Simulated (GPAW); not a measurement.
## BaO (Fm-3m): refractive index against wavelength

The refractive index of BaO (Fm-3m) below the direct gap (2.07 eV on the mesh) is read from one computed spectrum, n = √(Re ε).

Cell: a, b, c = 3.889, 3.889, 3.889 Å (primitive vectors), 2 atoms.

Method: GPAW 26.7.0, PBE, RPA, k-mesh 11×11×11, local fields up to 50 eV, Lorentzian half width 0.15 eV.

Launch of the response step: `OMP_NUM_THREADS=1 python df.py`. The run took 91 s, its band step included, on 1 thread of Arm Neoverse V1, with other jobs on the host.

| wavelength (nm) | photon energy E (eV) | n |
| --- | --- | --- |
| 3000 | 0.413 | 2.0261 |
| 2000 | 0.620 | 2.0308 |
| 1550 | 0.800 | 2.0365 |
| 1310 | 0.946 | 2.0425 |
| 1064 | 1.165 | 2.0539 |
| 850 | 1.459 | ? |

In the single-oscillator model n² − 1 = E₀E_d/(E₀² − E²), so 1/(n² − 1) = E₀/E_d − E²/(E₀E_d) is linear in E².

Working, on the rows shown:

| x = E² (eV²) | y = 1/(n² − 1) |
| --- | --- |
| 0.170801 | 0.322053 |
| 0.384302 | 0.320087 |
| 0.639837 | 0.317729 |
| 0.895757 | 0.315278 |
| 1.35784 | 0.310703 |

Means: x̄ = 0.68971, ȳ = 0.31717. Σ(x − x̄)(y − ȳ) = -0.008163, Σ(x − x̄)² = 0.8539. Slope = -0.008163 / 0.8539 = -0.00956; intercept = ȳ − slope · x̄ = 0.32376. Turned back into n, the line misses the rows shown by at most 0.0002.

**Question.** Fill in the last column of the withheld row.

**Answer.** At x = 2.1276 the line gives y = 0.30342, that is 2.0726. The run gave 2.0754, so the extrapolation is off by 0.0028, 6 % of the range in the table.

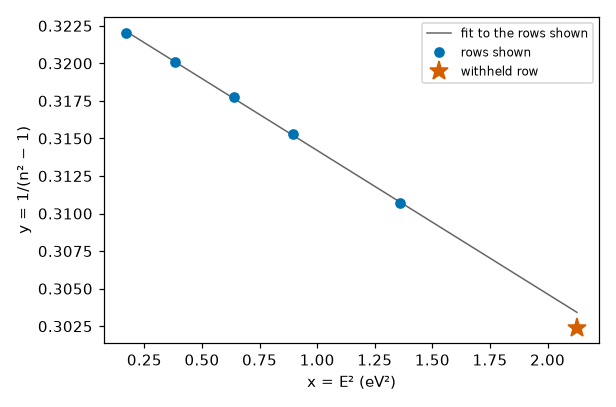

Refitted with all rows, the slope is -0.01005 and the intercept 0.32405. These give E₀ = √(intercept/−slope) = 5.68 eV and E_d = E₀/intercept = 17.5 eV; E₀ is 2.7 times the direct gap. The electronic limit at long wavelengths, without lattice vibrations, is n = √(1 + 1/intercept) = 2.021. The cell comes from an older database entry, whose edges can be off by a per cent or so. Excitons are left out; PBE gaps are as a rule too small. The values come from a sum over the points of one k-mesh and carry its error, which grows as the direct gap shrinks. This version of GPAW has incomplete matrix elements in the optical limit, which can lower ε − 1 by up to a tenth where first-row anions or d states rule. Spin-orbit coupling is left out.
